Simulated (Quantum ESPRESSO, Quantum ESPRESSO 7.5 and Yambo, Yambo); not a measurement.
# A GW chain in Yambo: InSe (GaSe-type monolayer)

Wanted: ground state, empty states, screening and self-energy for InSe (GaSe-type monolayer).

Method: PBE and many-body steps on it, plane waves, in Quantum ESPRESSO 7.5 and Yambo 5.3.0.

**What was measured.**

- Gap 2.84 ± 0.05 eV: optical, A exciton (c-v at Gamma) from PL; photoluminescence; 300 K; monolayer (exfoliated monolayer) (“Indirect to direct gap crossover in two-dimensional InSe revealed by ARPES”, 2019, arxiv:1901.06943).

Most raw output is cut from this account.

### 1. The starting structure

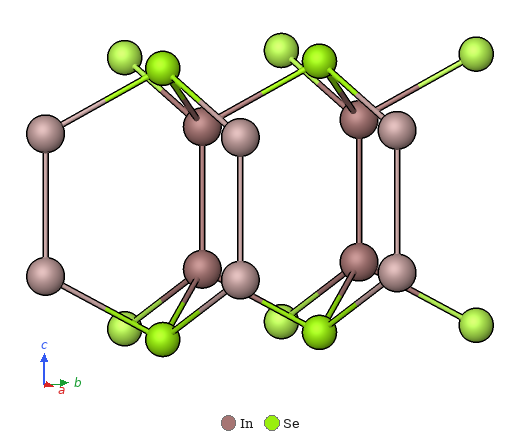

The cell as given, from the side, with the c axis up (indium brown, selenium green). 1×2×1 cells are drawn. Some periodic images of atoms are drawn too.

The cell holds 4 atoms: 2 In and 2 Se. Its edges and angles: a = 4.086 Å, b = 4.086 Å, c = 19.000 Å, α = 90.0°, β = 90.0°, γ = 120.0°. Vacuum lies along c.

The structure was relaxed with PBE. The runs that relaxed it are not among those shown.

### 2. Ground state

This step: Quantum ESPRESSO 7.5; DFT, PBE, plane waves, norm-conserving pseudopotentials.

The ground-state density comes first.

The input, pw.in:

```
&control
  calculation = 'scf'
  prefix = 'x'
  outdir = 'o'
  pseudo_dir = 'pseudo'
/
&system
  ibrav = 0
  nat = 4
  ntyp = 2
  ecutwfc = 104.0
  nbnd = 51
  force_symmorphic = .true.
/
&electrons
  conv_thr = 1e-10
  electron_maxstep = 80
  mixing_beta = 0.5
/
ATOMIC_SPECIES
  In 114.82 In.upf
  Se 78.971 Se.upf
CELL_PARAMETERS angstrom
  4.0864135030 0.0000000002 0.0000000000
  -2.0432067517 3.5389379039 0.0000000000
  0.0000000000 0.0000000000 19.0000000000
ATOMIC_POSITIONS crystal
  In 0.3333333333 0.6666666667 0.5743515702
  In 0.3333333333 0.6666666667 0.4256484298
  Se 0.6666666667 0.3333333333 0.6414181202
  Se 0.6666666667 0.3333333333 0.3585818798
K_POINTS automatic
  9 9 1 0 0 0
```

On the command line:

```bash
$ OMP_NUM_THREADS=1 mpirun -n 4 pw.x -nk 4 -in pw.in > pw.out
```

Wall time 2 min (4 MPI ranks of Intel Xeon 6975P-C (Granite Rapids), shared host); peak memory 1.7 GiB.

This step gave:

* total energy: -29265.6003 eV
* gap: 1.401 eV
* k of the valence top: 0, 0.1111, 0
* k of the conduction bottom: 0, 0, 0
* least direct gap: 1.465 eV

The gap is indirect, with the least direct gap 0.06 eV higher.

### 3. Bands along the symmetry lines

The cheap functional maps the bands first; the places of the edges decide which points the dearer methods must see.

The input, pw.in:

```
&control
  calculation = 'bands'
  prefix = 'x'
  outdir = 'o'
  pseudo_dir = 'pseudo'
/
&system
  ibrav = 0
  nat = 4
  ntyp = 2
  ecutwfc = 104.0
  nbnd = 51
  force_symmorphic = .true.
/
&electrons
  conv_thr = 1e-9
  electron_maxstep = 80
  diago_full_acc = .true.
  diago_thr_init = 5e-6
/
ATOMIC_SPECIES
  In 114.82 In.upf
  Se 78.971 Se.upf
CELL_PARAMETERS angstrom
  4.0864135030 0.0000000002 0.0000000000
  -2.0432067517 3.5389379039 0.0000000000
  0.0000000000 0.0000000000 19.0000000000
ATOMIC_POSITIONS crystal
  In 0.3333333333 0.6666666667 0.5743515702
  In 0.3333333333 0.6666666667 0.4256484298
  Se 0.6666666667 0.3333333333 0.6414181202
  Se 0.6666666667 0.3333333333 0.3585818798
K_POINTS crystal
  25
  0.00000000 0.00000000 0.00000000 1
  0.06250000 0.00000000 0.00000000 1
  0.12500000 0.00000000 0.00000000 1
  0.18750000 0.00000000 0.00000000 1
  0.25000000 0.00000000 0.00000000 1
  0.31250000 0.00000000 0.00000000 1
  0.37500000 0.00000000 0.00000000 1
  0.43750000 0.00000000 0.00000000 1
  0.50000000 0.00000000 0.00000000 1
  0.47916667 0.04166667 0.00000000 1
  0.45833333 0.08333333 0.00000000 1
  0.43750000 0.12500000 0.00000000 1
  0.41666666 0.16666666 0.00000000 1
  0.39583333 0.20833333 0.00000000 1
  0.37500000 0.25000000 0.00000000 1
  0.35416666 0.29166666 0.00000000 1
  0.33333333 0.33333333 0.00000000 1
  0.29166666 0.29166666 0.00000000 1
  0.25000000 0.25000000 0.00000000 1
  0.20833333 0.20833333 0.00000000 1
  0.16666666 0.16666666 0.00000000 1
  0.12500000 0.12500000 0.00000000 1
  0.08333333 0.08333333 0.00000000 1
  0.04166667 0.04166667 0.00000000 1
  0.00000000 0.00000000 0.00000000 1
```

Run time: 61 s. Hardware: 4 MPI ranks; peak memory 1.3 GiB.

Numbers from this step:

```yaml
gap: 1.393 eV
k_of_the_valence_top: 0.0833, 0.0833, 0
k_of_the_conduction_bottom: 0, 0, 0
least_direct_gap: 1.465 eV
```

The gap is 1.393 eV, −0.008 eV from the run before at this level.

The electronic bands at the labelled points (eV, zero at the top of the highest filled band):

| point | band 42 | band 43 | band 44 | band 45 | band 46 | band 47 | band 48 | band 49 |
| --- | --- | --- | --- | --- | --- | --- | --- | --- |
| Γ | -0.60 | -0.52 | -0.52 | -0.07 | 1.39 | 2.61 | 4.87 | 4.87 |
| M | -1.59 | -1.54 | -1.42 | -0.92 | 2.16 | 2.27 | 4.16 | 4.45 |
| K | -2.74 | -1.72 | -1.28 | -1.08 | 2.59 | 2.94 | 4.01 | 5.05 |
| Γ | -0.60 | -0.52 | -0.52 | -0.07 | 1.39 | 2.61 | 4.87 | 4.87 |

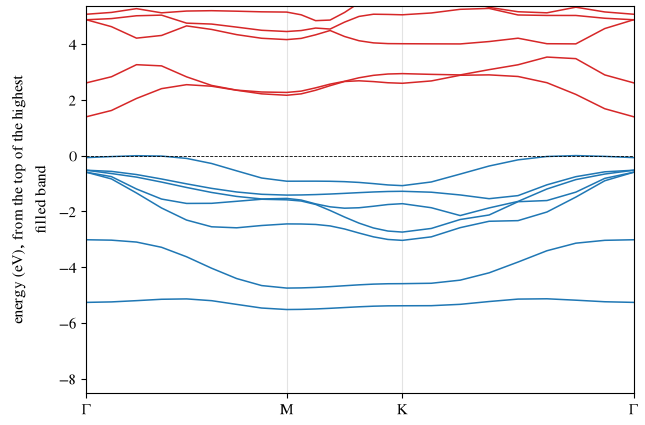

Electronic bands along the path; lines of filled and empty bands in two colours.

### 4. Empty states on the mesh, 6×6×1 mesh, 100 bands

The sums over transitions need many empty states on a uniform mesh; this step solves for them.

The input, pw.in:

```
&control
  calculation = 'nscf'
  prefix = 'x'
  outdir = 'o'
  pseudo_dir = 'pseudo'
/
&system
  ibrav = 0
  nat = 4
  ntyp = 2
  ecutwfc = 104.0
  nbnd = 100
  force_symmorphic = .true.
/
&electrons
  conv_thr = 1e-9
  electron_maxstep = 80
  diago_full_acc = .true.
  diago_thr_init = 5e-6
/
ATOMIC_SPECIES
  In 114.82 In.upf
  Se 78.971 Se.upf
CELL_PARAMETERS angstrom
  4.0864135030 0.0000000002 0.0000000000
  -2.0432067517 3.5389379039 0.0000000000
  0.0000000000 0.0000000000 19.0000000000
ATOMIC_POSITIONS crystal
  In 0.3333333333 0.6666666667 0.5743515702
  In 0.3333333333 0.6666666667 0.4256484298
  Se 0.6666666667 0.3333333333 0.6414181202
  Se 0.6666666667 0.3333333333 0.3585818798
K_POINTS automatic
  6 6 1 0 0 0
```

Elapsed: 41 s, on 4 MPI ranks; peak memory 1.8 GiB.

This step gave:

| Quantity | Value |
| --- | --- |
| gap | 1.399 eV |
| k of the valence top | 0, 0.1667, 0 |
| k of the conduction bottom | 0, 0, 0 |
| least direct gap | 1.465 eV |
| k points computed | 7 |
| lowest point of the top converged band, above the valence top | 19.92 eV |

On this mesh the gap is 1.399 eV.

### 5. Conversion and set-up

This step: Yambo 5.3.0; conversion and set-up on PBE, plane waves, norm-conserving pseudopotentials.

The states are converted to the many-body program's format and the q mesh is built.

On the command line:

```bash
$ (cd o/x.save; p2y > p2y.log; mv SAVE ../..); yambo > setup.log
```

### 6. Screening and self-energy, 6×6×1 mesh, 100 bands, screening to 68 eV

G0W0 replaces the xc potential by the self-energy, built once from these orbitals. Only a window of levels is corrected, while the sums run over the empty bands that the input names.

This step: G0W0 on PBE, plane waves, norm-conserving pseudopotentials.

The input, gw1.in:

```
HF_and_locXC
gw0
dyson
ppa
em1d
rim_cut
rim_w
RandQpts= 3000000
RandGvec= 100 RL
CUTGeo= "slab z"
RandGvecW= 9 RL
EXXRLvcs= 104 Ry
VXCRLvcs= 416 Ry
Chimod= "HARTREE"
% BndsRnXp
 1 | 100 |
%
NGsBlkXp= 5 Ry
% LongDrXp
 1 | 1 | 0 |
%
% GbndRnge
 1 | 100 |
%
DysSolver= "n"
ExtendOut
PPAPntXp= 27.21138 eV
% QPkrange
 1 | 7 | 37 | 51 |
%
```

On the command line:

```bash
$ OMP_NUM_THREADS=1 mpirun -n 4 yambo -F gw1.in -J gw1 -C gw1 > gw1.log
```

Numbers from this step:

| Item | Value |
| --- | --- |
| G0W0 gap on the mesh | 2.751 eV |
| starting gap on the mesh | 1.399 eV |
| k of the valence top | 0, 0.1667, 0 |
| k of the conduction bottom | 0, 0, 0 |
| least direct G0W0 gap on the computed points | 2.845 eV |
| Z at the valence top | 0.7718 |
| Z at the conduction bottom | 0.7879 |

The gap on the mesh goes from 1.40 eV to 2.75 eV, a correction of +1.35 eV.

Limits: finite bands, cutoff and mesh; no spin-orbit coupling. v1 is the top filled band, c1 the lowest empty one. Levels before and after the correction, in eV, zero at the valence-band top of each column:

```
           conduction bottom  valence top
Kohn-Sham               1.40         0.00
     G0W0               2.75         0.00
```

```
                    level  energy (eV)
Kohn-Sham         Γ v3-v2       -0.518
Kohn-Sham            Γ v1       -0.065
Kohn-Sham            Γ c1        1.399
Kohn-Sham            Γ c2        2.615
Kohn-Sham            Γ c3        4.877
Kohn-Sham  (0 0.167 0) v3       -0.881
Kohn-Sham  (0 0.167 0) v2       -0.776
Kohn-Sham  (0 0.167 0) v1        0.000
Kohn-Sham  (0 0.167 0) c1        2.309
Kohn-Sham  (0 0.167 0) c2        3.320
Kohn-Sham  (0 0.167 0) c3        4.204
     G0W0         Γ v3-v2       -0.358
     G0W0            Γ v1       -0.093
     G0W0            Γ c1        2.751
     G0W0            Γ c2        3.938
     G0W0            Γ c3        6.418
     G0W0  (0 0.167 0) v3       -0.791
     G0W0  (0 0.167 0) v2       -0.665
     G0W0  (0 0.167 0) v1        0.000
     G0W0  (0 0.167 0) c1        3.884
     G0W0  (0 0.167 0) c2        4.658
     G0W0  (0 0.167 0) c3        5.644
```

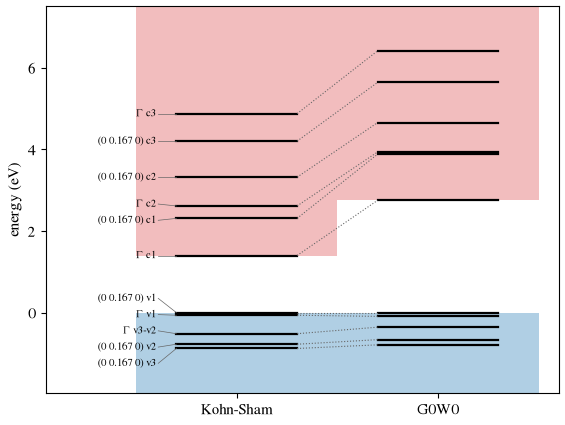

Levels before and after the correction. Shaded: valence and conduction bands.

### 7. Where the time went

Times are wall times on the hardware named with each run, good to a factor of about two.

```csv
step,time,memory (GiB)
ground state,2 min,1.7
bands along the symmetry lines,61 s,1.3
empty states on the mesh,41 s,1.8
```

### 8. Results

```
PBE gap              : 1.39 eV, indirect
G0W0 gap on the mesh : 2.75 eV
GW settings          : 6×6×1 mesh, 100 bands, screening to 68 eV, Godby-Needs plasmon pole
known limits         : not at the basis limit; no spin-orbit coupling
```

In words: G0W0 moves the gap on the mesh from 1.40 eV to 2.75 eV (+1.35 eV), with Z of 0.77 and 0.79 at the edges. The dearest step here is «screening and self-energy». Against experiment, by G0W0@PBE: the direct gap of 2.84 eV lies +0.005 eV from the measured 2.84 ± 0.05 eV (exciton, 300 K, 2019). An exciton line or allowed optical edge lies below the quasiparticle gap by the binding energy; a forbidden edge can push the onset above it. The computed sheet is free-standing; a substrate or cover screens it further and lowers both gap and binding, while the exciton line moves little. The calculation has static nuclei and no excitons; a measured gap holds zero-point and thermal motion, which mostly lowers it. Bands and cutoff are finite, so the gap is not at the basis limit. The miss can reach some tenths of an eV and take either sign; the mesh is an error of its own. The many-body steps are scalar-relativistic: spin-orbit coupling is not in them.

[Paths, hosts, dates, memory and timing lines, banners, echoed tables and standing remarks are left out of the program output.]

[Logs are printed without paths, hosts, clocks, repeated set-up lines and the standing remarks that a program may print on its own settings, such as how far it seeks lower states.]

[Runs of the session that timed out or met a known fault of the program may be left out.]

[Hosts, paths, dates, database ids (printed as entryN), source tags and the programs' standing remarks are cut or masked in the printed files.]
